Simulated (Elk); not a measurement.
LuSb: single-point calculation

The run: single-point calculation of LuSb (Fm-3m, 2 atoms in the cell). Method and program: DFT, LDA (Perdew-Wang), all-electron APW+lo, Dirac cores, scalar-relativistic bands; ground state, no spin polarisation (Elk 11.2.3 (patched build)).

The structure derives from a Materials Project entry.

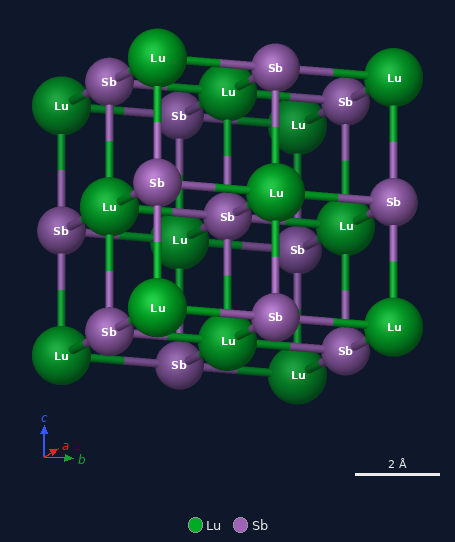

*The input geometry (ball-and-stick view of the cell 4 times as large as that of the calculation, set on its symmetry axes, seen at an oblique angle).*

Input (elk.in)
```
tasks
  0

xctype
  3

rgkmax
  7.5

gmaxvr
  14.0

lmaxapw
  9

lmaxo
  7

lmaxi
  2

nrmtscf
  1.5

lradstp
  4

nempty
  5

epspot
  1e-06

epsengy
  0.0001

maxscl
  150

swidth
  0.002

sppath
  './'

avec
  0.00000000000 5.74350290655 5.74350290655
  5.74350290655 0.00000000000 5.74350290655
  5.74350290655 5.74350290655 0.00000000000

atoms
  2
  'Lu.in'
  1
  0.000000000000 0.000000000000 0.000000000000   0.000 0.000 0.000
  'Sb.in'
  1
  0.500000000000 0.500000000000 0.500000000000   0.000 0.000 0.000

ngridk
  8 8 8
```

Hardware: 1 thread of Arm Neoverse V1, 112 GiB of memory available, shared host.

Launched with:
```bash
OMP_NUM_THREADS=1 elk
```

Standard output
```
┌─────────────────────────────────┐
│ Elk code version 11.2.3 started │
└─────────────────────────────────┘

┌──────────────────┐
│ Current task : 0 │
└──────────────────┘

Warning(gndstate): core states of species 2 leak from the muffin-tin :   0.1063097079E-02

┌──────────────────┐
│ Elk code stopped │
└──────────────────┘
```

INFO.OUT (set-up, first and last loops)
```
┌─────────────────────────┐
│ Elk code version 11.2.3 │
└─────────────────────────┘

All units are atomic (Hartree, Bohr, etc.)

┌─────────────────────────────────────────────────┐
│ Ground-state run starting from atomic densities │
└─────────────────────────────────────────────────┘

Lattice vectors :
   0.000000000       5.743502907       5.743502907
   5.743502907       0.000000000       5.743502907
   5.743502907       5.743502907       0.000000000

Reciprocal lattice vectors :
 -0.5469819907      0.5469819907      0.5469819907
  0.5469819907     -0.5469819907      0.5469819907
  0.5469819907      0.5469819907     -0.5469819907

Unit cell volume      :    378.9313449
Brillouin zone volume :   0.6546046317

Muffin-tin inner radius fraction :   0.1000000000E-01

Nuclei treated as point charges

Species : 1 (Lu)
 parameters loaded from : Lu.in
 name : lutetium
 nuclear charge    :   -71.00000000
 electronic charge :    71.00000000
 atomic mass :    318945.3298
 muffin-tin radius :    2.750000000
 number of radial points in muffin-tin :   1049
 inner part over the whole radius :   0.9610400297E-02
 number on inner part of muffin-tin    :    757
 approximate nuclear radius :   0.9954169502E-04
 number of mesh points to nuclear radius :    406
 atomic positions (lattice), magnetic fields (Cartesian) :
  1 :   0.00000000  0.00000000  0.00000000    0.00000000  0.00000000  0.00000000

Species : 2 (Sb)
 parameters loaded from : Sb.in
 name : antimony
 nuclear charge    :   -51.00000000
 electronic charge :    51.00000000
 atomic mass :    221954.9021
 muffin-tin radius :    2.550000000
 number of radial points in muffin-tin :    897
 inner part over the whole radius :   0.9844020979E-02
 number on inner part of muffin-tin    :    645
 approximate nuclear radius :   0.8886795689E-04
 number of mesh points to nuclear radius :    337
 atomic positions (lattice), magnetic fields (Cartesian) :
  1 :   0.50000000  0.50000000  0.50000000    0.00000000  0.00000000  0.00000000

Total number of atoms per unit cell :    2
Total muffin-tin volume :    156.5696475
 ratio of muffin-tin to unit cell volume :   0.4131873744

Spin treatment :
 spin-unpolarised

Number of Bravais lattice symmetries :   48
Number of crystal symmetries         :   48
Crystal has inversion symmetry
Real symmetric eigensolver will be used

k-point grid :      8     8     8
k-point offset :    0.000000000       0.000000000       0.000000000
k-point set is reduced with full crystal symmetry group
Total number of k-points :       29

Muffin-tin radius times maximum |G+k| :    7.500000000
 using average radius
Maximum |G+k| for APW functions       :    2.830188679
Maximum (1/2)|G+k|²                   :    4.004983980
Maximum |G| for potential and density :    14.00000000
Constant for pseudocharge density :   10
 order of it for each species :   17  17
 order of it for pair densities of each species (exact exchange by exxq0 0: 18) :   12  10
Radial integration step length :    4

G-vector grid sizes :     40    40    40
Number of G-vectors :    17477

Maximum angular momentum used for
 APW functions            :    9
 outer part of muffin-tin :    7
 inner part of muffin-tin :    2

Total nuclear charge    :   -122.0000000
Total core charge       :    82.00000000
Total valence charge    :    40.00000000
Total excess charge     :    0.000000000
Total electronic charge :    122.0000000

Effective Wigner radius, rₛ :   0.9051155588

Number of empty states         :     10
Total number of valence states :     31
Total number of core states    :     82

Third-order local-orbitals added for an l without core states : T
Total number of local-orbitals :     49

Exchange-correlation functional :      3     0     0
 Perdew-Wang/Ceperley-Alder, Phys. Rev. B 45, 13244 (1992)
 gradient requirement :    0
 local density approximation (LDA)

Smearing type :    3
 Fermi-Dirac
Smearing width :   0.2000000000E-02
Effective electronic temperature (K) :    631.5500496

Mixing type :    3
 Broyden mixing, J. Phys. A: Math. Gen. 17, L317 (1984)

Kohn-Sham potential initialised from atomic data

┌──────────────────────────────┐
│ Self-consistent loop started │
└──────────────────────────────┘

┌─────────────────┐
│ Loop number : 1 │
└─────────────────┘

Energies :
 Fermi                       :     0.13089972104964
 sum of occupied eigenvalues :     -12841.751950043
 electron kinetic            :      23069.608820903
 core electron kinetic       :      22432.618998617
 Coulomb                     :     -43662.117036324
 Coulomb potential           :     -35302.992044925
 nuclear-nuclear             :     -1868.6053711856
 electron-nuclear            :     -48318.587484439
 Hartree                     :      6525.0758193004
 Madelung                    :     -26010.621013862
 xc potential                :     -608.36872601994
 exchange                    :     -446.25062530460
 correlation                 :     -12.184830678916
 electron entropic           :    -0.11017966225239E-03
 total energy                :     -21050.943781585

Charges :
 core                        :    82.00000000
 valence                     :    40.00000000
 interstitial                :    3.788517751
 muffin-tins (core leakage)
  species : 1 (Lu)
   atom 1                    :    68.90624727     ( -0.9531562739E-07)
  species : 2 (Sb)
   atom 1                    :    49.30523498     (  0.1091515077E-02)
 total in muffin-tins        :    118.2114822
 total calculated charge     :    121.9984179
 total charge                :    122.0000000
 error                       :   0.1582071389E-02

[... loops left out ...]

┌──────────────────┐
│ Loop number : 18 │
└──────────────────┘

Energies :
 Fermi                       :     0.23550963730323
 sum of occupied eigenvalues :     -12833.229042614
 electron kinetic            :      23074.406776251
 core electron kinetic       :      22433.649067464
 Coulomb                     :     -43666.328796401
 Coulomb potential           :     -35299.070172053
 nuclear-nuclear             :     -1868.6053711856
 electron-nuclear            :     -48331.031015020
 Hartree                     :      6533.3075898043
 Madelung                    :     -26016.793710375
 xc potential                :     -608.56564681272
 exchange                    :     -446.45766183180
 correlation                 :     -12.188606378599
 electron entropic           :    -0.14226401158986E-03
 total energy                :     -21050.568430624

Charges :
 core                        :    82.00000000
 valence                     :    40.00000000
 interstitial                :    3.800572794
 muffin-tins (core leakage)
  species : 1 (Lu)
   atom 1                    :    69.09326619     ( -0.1402211609E-06)
  species : 2 (Sb)
   atom 1                    :    49.10616102     (  0.1063097079E-02)
 total in muffin-tins        :    118.1994272
 total calculated charge     :    121.9984489
 total charge                :    122.0000000
 error                       :   0.1551074043E-02

┌──────────────────────────────┐
│ Self-consistent loop stopped │
└──────────────────────────────┘

Warning : core states of species 2 leak from the muffin-tin :   0.1063097079E-02

Wrote STATE.OUT
```

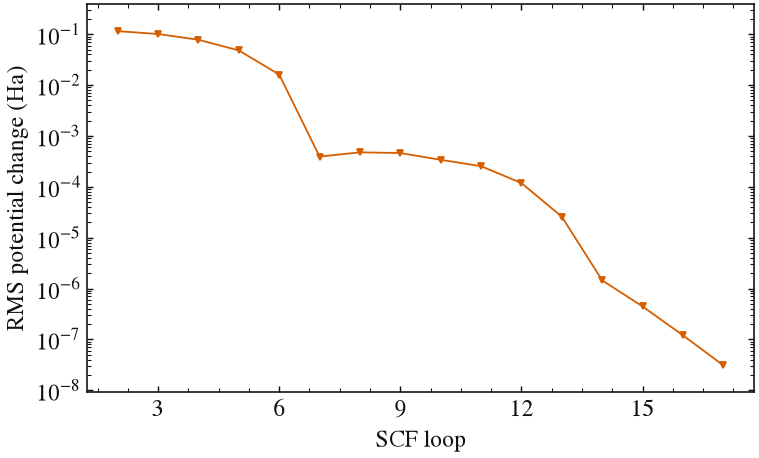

*Convergence of the self-consistent field: RMS potential change against the SCF loop.*

The residual falls almost steadily, with no more than small rises.

Results in brief

| quantity | value |
| --- | --- |
| outcome | converged |
| space group (tolerance 0.01 Å) | Fm-3m (225) |
| total energy | −21050.568431 hartree |
| Fermi energy | 0.235510 hartree |
| wall time | 18 s |
| peak memory | 0.08 GiB |

Remarks

The program warns: core states of species 2 leak from the muffin-tin.
